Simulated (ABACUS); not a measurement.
**Ge: band-structure run**

System: Ge (Fd-3m, 2 atoms in the cell).
Method: Kohn-Sham DFT of a periodic cell, PBE, PseudoDojo NC SR 0.5 PBE stringent, no spin polarisation (ABACUS 3.10.1).

The structure derives from an entry of the Crystallography Open Database. It belongs to a series of runs on one base structure; here: bands on the converged density.

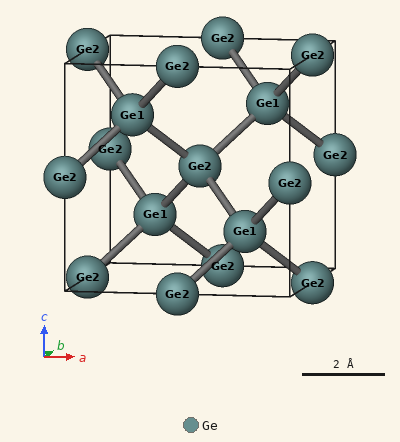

Figure 1. The structure as given in the input (ball-and-stick view of the cell 4 times as large as that of the calculation, set on its symmetry axes, seen slightly off an axis; atoms are numbered from 1 in the order of the input).

The input:
```
INPUT_PARAMETERS
suffix              Ge
calculation         nscf
basis_type          lcao
pseudo_dir          ./
orbital_dir         ./
symmetry            -1
dft_functional      pbe
ecutwfc             124.0
pseudo_rcut         10
nspin               1
nbands              26
ks_solver           genelpa
smearing_method     fd
smearing_sigma      0.00367493
scf_thr             1e-07
scf_nmax            100
mixing_type         broyden
mixing_beta         0.7
init_chg            file
out_band            1
```

File STRU:
```
ATOMIC_SPECIES
Ge 72.6300 Ge.upf

NUMERICAL_ORBITAL
Ge_confined-atom_7au_2s2p1d.orb

LATTICE_CONSTANT
1.8897261246

LATTICE_VECTORS
0.0000000000 2.8289100000 2.8289100000
2.8289100000 0.0000000000 2.8289100000
2.8289100000 2.8289100000 0.0000000000

ATOMIC_POSITIONS
Direct

Ge
0.0
2
0.7500000000 0.7500000000 0.7500000000 1 1 1
0.5000000000 0.5000000000 0.5000000000 1 1 1
```

File KPT:
```
K_POINTS
12
Line
0.00000000 0.00000000 0.00000000 10 // G
0.50000000 0.00000000 0.50000000 10 // X
0.50000000 0.25000000 0.75000000 10 // W
0.37500000 0.37500000 0.75000000 10 // K
0.00000000 0.00000000 0.00000000 10 // G
0.50000000 0.50000000 0.50000000 10 // L
0.62500000 0.25000000 0.62500000 10 // U
0.50000000 0.25000000 0.75000000 10 // W
0.50000000 0.50000000 0.50000000 10 // L
0.37500000 0.37500000 0.75000000 1 // K
0.62500000 0.25000000 0.62500000 10 // U
0.50000000 0.00000000 0.50000000 1 // X
```

Launched with:
```bash
OMP_NUM_THREADS=1 mpirun -np 4 abacus > log
```

Log:
```
ABACUS v3.10.1

               Atomic-orbital Based Ab-initio Computation at UStc

 ------------------------------------------------------------------------------------

 READING GENERAL INFORMATION
                           global_out_dir = OUT.Ge/
                           global_in_card = INPUT
                               pseudo_dir = ./
                              orbital_dir = ./
                                    DSIZE = 4
                                    GSIZE = 1

 READING UNITCELL INFORMATION
                                    ntype = 1
                  lattice constant (Bohr) = 1.88973
              lattice constant (Angstrom) = 1

 READING ATOM TYPE 1
                               atom label = Ge
                      L=0, number of zeta = 2
                      L=1, number of zeta = 2
                      L=2, number of zeta = 1
             number of atom for this type = 2

                        TOTAL ATOM NUMBER = 2
DIRECT COORDINATES
    atom                   x                   y                   z     mag                  vx                  vy                  vz
taud_Ge1            0.7500000000        0.7500000000        0.7500000000  0.0000        0.0000000000        0.0000000000        0.0000000000
taud_Ge2            0.5000000000        0.5000000000        0.5000000000  0.0000        0.0000000000        0.0000000000        0.0000000000

                          Volume (Bohr^3) = 305.551
                             Volume (A^3) = 45.278

 Lattice vectors: (Cartesian coordinate: in unit of a_0)
                   +0            +2.82891            +2.82891
             +2.82891                  +0            +2.82891
             +2.82891            +2.82891                  +0
 Reciprocal vectors: (Cartesian coordinate: in unit of 2 pi/a_0)
            -0.176747           +0.176747           +0.176747
            +0.176747           -0.176747           +0.176747
            +0.176747           +0.176747           -0.176747
 The esolver type has been set to : ksdft_lcao

                PAO radial cut off (Bohr) = 10

 Read in pseudopotential file is Ge.upf
                     pseudopotential type = NC
          exchange-correlation functional = PBE
                 nonlocal core correction = 1
                        valence electrons = 22
                                     lmax = 2
                           number of zeta = 5
                     number of projectors = 6
                           L of projector = 0
                           L of projector = 0
                           L of projector = 1
                           L of projector = 1
                           L of projector = 2
                           L of projector = 2
     initial pseudo atomic orbital number = 26

 SETUP THE ELECTRONS NUMBER
            electron number of element Ge = 22
      total electron number of element Ge = 44
            AUTOSET number of electrons:  = 44
                           occupied bands = 22
                                   NLOCAL = 26
                                   NBANDS = 26
                                   NBANDS = 26
                                   NLOCAL = 26

%%%%%%%%%%%%%%%%%%%%%%%%%%%%%%%%%%%%%%%%%%%%%%%%%%%%%%%%%%%%%%%%%%%%%%%%%%%%%%%%%%%%%%%%%%%%%%%%%%%%%%%%%%
 Warning: the number of valence electrons in pseudopotential > 4 for Ge: [Ar] 3d10 4s2 4p2
 Pseudopotentials with additional electrons can yield (more) accurate outcomes, but may be less efficient.
 If you're confident that your chosen pseudopotential is appropriate, you can safely ignore this warning.
%%%%%%%%%%%%%%%%%%%%%%%%%%%%%%%%%%%%%%%%%%%%%%%%%%%%%%%%%%%%%%%%%%%%%%%%%%%%%%%%%%%%%%%%%%%%%%%%%%%%%%%%%%

 SETUP THE PLANE WAVE BASIS
 energy cutoff for charge/potential (unit:Ry) = 496
            fft grid for charge/potential = [ 54, 54, 54 ]
                        fft grid division = [ 2, 2, 2 ]
        big fft grid for charge/potential = [ 27, 27, 27 ]
                                     nbxx = 5103
                                     nrxx = 40824

 SETUP PLANE WAVES FOR CHARGE/POTENTIAL
                    number of plane waves = 57001
                         number of sticks = 1945

 PARALLEL PW FOR CHARGE/POTENTIAL
     PROC   COLUMNS(POT)             PW
        1            486          14249
        2            486          14249
        3            486          14249
        4            487          14254
 --------------- sum -------------------
        4           1945          57001
                            number of |g| = 479
                                  max |g| = 44.8284
                                  min |g| = 0.093718

----------- Double Check Mixing Parameters Begin ------------
mixing_type: broyden
mixing_beta: 0.7
mixing_gg0: 1
mixing_gg0_min: 0.1
mixing_ndim: 8
----------- Double Check Mixing Parameters End ------------

 SETUP K-POINTS
                                    nspin = 1
                                   nkstot = 102
K-POINTS DIRECT COORDINATES
 KPOINTS    DIRECT_X    DIRECT_Y    DIRECT_Z  WEIGHT
       1  0.00000000  0.00000000  0.00000000  1.0000
       2  0.05000000  0.00000000  0.05000000  1.0000
       3  0.10000000  0.00000000  0.10000000  1.0000
       4  0.15000000  0.00000000  0.15000000  1.0000
       5  0.20000000  0.00000000  0.20000000  1.0000
       6  0.25000000  0.00000000  0.25000000  1.0000
       7  0.30000000  0.00000000  0.30000000  1.0000
       8  0.35000000  0.00000000  0.35000000  1.0000
       9  0.40000000  0.00000000  0.40000000  1.0000
      10  0.45000000  0.00000000  0.45000000  1.0000
      11  0.50000000  0.00000000  0.50000000  1.0000
      12  0.50000000  0.02500000  0.52500000  1.0000
      13  0.50000000  0.05000000  0.55000000  1.0000
      14  0.50000000  0.07500000  0.57500000  1.0000
      15  0.50000000  0.10000000  0.60000000  1.0000
      16  0.50000000  0.12500000  0.62500000  1.0000
      17  0.50000000  0.15000000  0.65000000  1.0000
      18  0.50000000  0.17500000  0.67500000  1.0000
      19  0.50000000  0.20000000  0.70000000  1.0000
      20  0.50000000  0.22500000  0.72500000  1.0000
      21  0.50000000  0.25000000  0.75000000  1.0000
      22  0.48750000  0.26250000  0.75000000  1.0000
      23  0.47500000  0.27500000  0.75000000  1.0000
      24  0.46250000  0.28750000  0.75000000  1.0000
      25  0.45000000  0.30000000  0.75000000  1.0000
      26  0.43750000  0.31250000  0.75000000  1.0000
      27  0.42500000  0.32500000  0.75000000  1.0000
      28  0.41250000  0.33750000  0.75000000  1.0000
      29  0.40000000  0.35000000  0.75000000  1.0000
      30  0.38750000  0.36250000  0.75000000  1.0000
[... 72 further k points ...]

           k-point number in this process = 102
       minimum distributed K point number = 102

[... K-POINTS CARTESIAN COORDINATES: 102 rows ...]

[... K-POINTS DIRECT COORDINATES: 102 rows ...]

 SETUP PLANE WAVES FOR WAVE FUNCTIONS
     energy cutoff for wavefunc (unit:Ry) = 124
              fft grid for wave functions = [ 54, 54, 54 ]
                    number of plane waves = 8393
                         number of sticks = 547

 PARALLEL PW FOR WAVE FUNCTIONS
     PROC   COLUMNS(POT)             PW
        1            136           2097
        2            137           2099
        3            137           2099
        4            137           2098
 --------------- sum -------------------
        4            547           8393

 SET NONLOCAL PSEUDOPOTENTIAL PROJECTORS
 max number of nonlocal projetors among all species is 6

 -------------------------------------------
 NONSELF-CONSISTENT
 -------------------------------------------

 SETUP SEARCHING RADIUS FOR PROGRAM TO SEARCH ADJACENT ATOMS
                  longest orb rcut (Bohr) = 7
   longest nonlocal projector rcut (Bohr) = 1.54
                     search radius (Bohr) = 17.1
              searching radius is (Bohr)) = 17.1
         searching radius unit is (Bohr)) = 1.89
                         PeriodicBoundary = 1
                        Radius(unit:lat0) = 9.04
                                   glayer = [ 4, 4, 4 ]
                             glayer_minus = [ 3, 3, 3 ]

Find the coordinate range of the input atom(unit:lat0).
                                  min_tau = [ -14.1, -14.1, -14.1 ]
                                  max_tau = [ 21.2, 21.2, 21.2 ]
                                BoxNumber = [ 7, 7, 7 ]

 SETUP EXTENDED REAL SPACE GRID FOR GRID INTEGRATION
                          real space grid = [ 54, 54, 54 ]
                 big cell numbers in grid = [ 27, 27, 27 ]
             meshcell numbers in big cell = [ 2, 2, 2 ]
                        extended fft grid = [ 31, 31, 31 ]
                dimension of extened grid = [ 90, 90, 90 ]
                            UnitCellTotal = 125
              Atom number in sub-FFT-grid = 2
    Local orbitals number in sub-FFT-grid = 26
                                ParaV.nnr = 8371
                                 init_chg = file
 try to read charge from file
 Read in the charge density: OUT.Ge//Ge-CHARGE-DENSITY.restart

 LCAO ALGORITHM --------------- ION=   1  ELEC=   1--------------------------------
[... levels at 102 k points of this process ...]

 Density error is 0.00000000000
----------------------------------------------------------
     Energy           Rydberg                 eV
----------------------------------------------------------
 E_KohnSham     -1118.4837995926     -15217.7527951499
 E_KS(sigma->0) -1118.4836260614     -15217.7504341368
 E_Harris       -1118.4837995926     -15217.7527951499
 E_band         -154.4125790895      -2100.8909184928
 E_one_elec     -1011.1060878023     -13756.8040766002
 E_Hartree      490.4120916875       6672.3988150489
 E_xc           -110.0835024854      -1497.7628895991
 E_Ewald        -487.7059539300      -6635.5799219734
 E_entropy(-TS) -0.0003470624        -0.0047220262
 E_descf        0.0000000000         0.0000000000
 E_exx          0.0000000000         0.0000000000
 E_Fermi        0.7543794646         10.2638591734
----------------------------------------------------------

 charge density convergence is achieved
 final etot is -15217.752795 eV
 EFERMI = 10.263859173 eV

 STATE ENERGY(eV) AND OCCUPATIONS    NSPIN == 1
 1/102 kpoint (Cartesian) = 0.0000 0.0000 0.0000 (1778 pws)
       1       -154.360      0.0196078
       2       -154.357      0.0196078
       3       -101.446      0.0196078
       4       -101.446      0.0196078
       5       -101.446      0.0196078
       6       -101.438      0.0196078
       7       -101.438      0.0196078
       8       -101.438      0.0196078
       9       -15.2401      0.0196078
      10       -15.2401      0.0196078
      11       -15.2401      0.0196078
      12       -15.1941      0.0196078
      13       -15.1941      0.0196078
      14       -14.9939      0.0196078
      15       -14.9939      0.0196078
      16       -14.9939      0.0196078
      17       -14.9781      0.0196078
      18       -14.9781      0.0196078
      19       -2.74158      0.0196078
      20        9.96985      0.0195532
      21        10.2144      0.0142955
      22        10.2144      0.0142955
      23        10.2144      0.0142955
      24        13.0707    8.16994e-27
      25        13.0707    8.16994e-27
      26        13.0707    8.16994e-27

 2/102 kpoint (Cartesian) = 0.0000 0.017675 0.0000 (1788 pws)
       1       -154.360      0.0196078
       2       -154.357      0.0196078
       3       -101.446      0.0196078
       4       -101.446      0.0196078
       5       -101.446      0.0196078
       6       -101.438      0.0196078
       7       -101.438      0.0196078
       8       -101.438      0.0196078
       9       -15.2412      0.0196078
      10       -15.2410      0.0196078
      11       -15.2410      0.0196078
      12       -15.1928      0.0196078
      13       -15.1904      0.0196078
      14       -15.0020      0.0196078
      15       -14.9925      0.0196078
      16       -14.9925      0.0196078
      17       -14.9793      0.0196078
      18       -14.9730      0.0196078
      19       -2.69984      0.0196078
      20        9.11781      0.0196078
      21        10.0185      0.0194638
      22        10.0185      0.0194638
      23        11.0459    3.15716e-09
      24        12.9905    4.06788e-26
      25        13.3439    3.46104e-29
      26        13.3439    3.46104e-29

 3/102 kpoint (Cartesian) = 0.0000 0.035349 0.0000 (1783 pws)
       1       -154.360      0.0196078
       2       -154.357      0.0196078
       3       -101.447      0.0196078
       4       -101.447      0.0196078
       5       -101.446      0.0196078
       6       -101.438      0.0196078
       7       -101.438      0.0196078
       8       -101.438      0.0196078
       9       -15.2435      0.0196078
      10       -15.2435      0.0196078
      11       -15.2432      0.0196078
      12       -15.1886      0.0196078
      13       -15.1806      0.0196078
      14       -15.0174      0.0196078
      15       -14.9885      0.0196078
      16       -14.9885      0.0196078
      17       -14.9831      0.0196078
      18       -14.9668      0.0196078
      19       -2.57488      0.0196078
      20        8.15621      0.0196078
      21        9.57708      0.0196078
      22        9.57708      0.0196078
      23        11.9294    6.69839e-17
      24        12.7738    3.09900e-24
      25        14.0156    5.07673e-35
      26        14.0156    5.07673e-35

 4/102 kpoint (Cartesian) = 0.0000 0.053024 0.0000 (1779 pws)
       1       -154.359      0.0196078
       2       -154.357      0.0196078
       3       -101.447      0.0196078
       4       -101.447      0.0196078
       5       -101.446      0.0196078
       6       -101.438      0.0196078
       7       -101.437      0.0196078
       8       -101.437      0.0196078
       9       -15.2473      0.0196078
      10       -15.2473      0.0196078
      11       -15.2444      0.0196078
      12       -15.1819      0.0196078
      13       -15.1666      0.0196078
      14       -15.0356      0.0196078
      15       -14.9894      0.0196078
      16       -14.9823      0.0196078
      17       -14.9823      0.0196078
      18       -14.9634      0.0196078
      19       -2.36740      0.0196078
      20        7.20373      0.0196078
      21        9.07371      0.0196078
      22        9.07371      0.0196078
      23        12.4813    1.07617e-21
      24        12.6991    1.38136e-23
      25        14.8951    1.16411e-42
      26        14.8951    1.16411e-42

 5/102 kpoint (Cartesian) = 0.0000 0.070699 0.0000 (1778 pws)
       1       -154.359      0.0196078
       2       -154.358      0.0196078
       3       -101.447      0.0196078
       4       -101.447      0.0196078
       5       -101.446      0.0196078
       6       -101.439      0.0196078
       7       -101.437      0.0196078
       8       -101.437      0.0196078
       9       -15.2519      0.0196078
      10       -15.2519      0.0196078
      11       -15.2437      0.0196078
      12       -15.1727      0.0196078
      13       -15.1498      0.0196078
      14       -15.0559      0.0196078
      15       -14.9980      0.0196078
      16       -14.9748      0.0196078
      17       -14.9748      0.0196078
      18       -14.9635      0.0196078
      19       -2.07872      0.0196078
      20        6.26727      0.0196078
      21        8.59148      0.0196078
      22        8.59148      0.0196078
      23        12.1843    4.08755e-19
      24        13.2843    1.14113e-28
      25        15.8853    2.92038e-51
      26        15.8853    2.92038e-51

 6/102 kpoint (Cartesian) = 0.0000 0.088373 0.0000 (1786 pws)
       1       -154.359      0.0196078
       2       -154.358      0.0196078
       3       -101.447      0.0196078
       4       -101.447      0.0196078
       5       -101.445      0.0196078
       6       -101.439      0.0196078
       7       -101.437      0.0196078
       8       -101.437      0.0196078
       9       -15.2567      0.0196078
      10       -15.2567      0.0196078
      11       -15.2404      0.0196078
      12       -15.1613      0.0196078
      13       -15.1312      0.0196078
      14       -15.0775      0.0196078
      15       -15.0086      0.0196078
      16       -14.9671      0.0196078
      17       -14.9666      0.0196078
      18       -14.9666      0.0196078
      19       -1.71081      0.0196078
      20        5.35009      0.0196078
      21        8.16330      0.0196078
      22        8.16330      0.0196078
      23        11.9436    5.03799e-17
      24        13.6257    1.23628e-31
      25        16.9270    2.61105e-60
      26        16.9270    2.61105e-60

[... levels at 96 further k points ...]

 --------------------------------------------
 !FINAL_ETOT_IS -15217.75279514991 eV
 --------------------------------------------

 Output bands in file: OUT.Ge/BANDS_1.dat
```

Standard output:
```
ABACUS v3.10.1

               Atomic-orbital Based Ab-initio Computation at UStc

%%%%%%%%%%%%%%%%%%%%%%%%%%%%%%%%%%%%%%%%%%%%%%%%%%%%%%%%%%%%%%%%%%%%%%%%%%%%%%%%%%%%%%%%%%%%%%%%%%%%%%%%%
 Warning: the number of valence electrons in pseudopotential > 4 for Ge: [Ar] 3d10 4s2 4p2
 Pseudopotentials with additional electrons can yield (more) accurate outcomes, but may be less efficient.
 If you're confident that your chosen pseudopotential is appropriate, you can safely ignore this warning.
%%%%%%%%%%%%%%%%%%%%%%%%%%%%%%%%%%%%%%%%%%%%%%%%%%%%%%%%%%%%%%%%%%%%%%%%%%%%%%%%%%%%%%%%%%%%%%%%%%%%%%%%%

 UNIFORM GRID DIM        : 54 * 54 * 54
 UNIFORM GRID DIM(BIG)   : 27 * 27 * 27
 ---------------------------------------------------------
 ---------------------------------------------------------
 SPIN    KPOINTS         PROCESSORS  THREADS     NBASE
 1       102             4           4           26
 ---------------------------------------------------------
 Use Systematically Improvable Atomic bases
 ---------------------------------------------------------
 ELEMENT ORBITALS        NBASE       NATOM       XC
 Ge      2s2p1d-7au      13          2
 ---------------------------------------------------------
 Initial plane wave basis and FFT box
 ---------------------------------------------------------
 -------------------------------------------
 NONSELF-CONSISTENT :
 -------------------------------------------
 START CHARGE      : file
 ITER       ETOT/eV          EDIFF/eV         DRHO     TIME/s
 GE1     -1.52177528e+04   0.00000000e+00   0.0000e+00   0.24
```

Results in brief:

| quantity | value |
| --- | --- |
| outcome | converged |
| space group (tolerance 0.01 Å) | Fd-3m (227) |
| electrons treated | 44 |
| Fermi energy of the self-consistent step | 10.249 eV |
| hardware | 4 threads of Intel Xeon (Sapphire Rapids), 16 GiB of memory available, shared host |
| wall time | 0.67 s (CPU time 2.3 s) |
| peak memory | 0.36 GiB |

Notes:

Settings chosen away from the usual ones: bands on the converged density. The settings depart from the standard set-up of this series, which can bear on the numbers. Points of doubt noted for this run: home made orbitals.
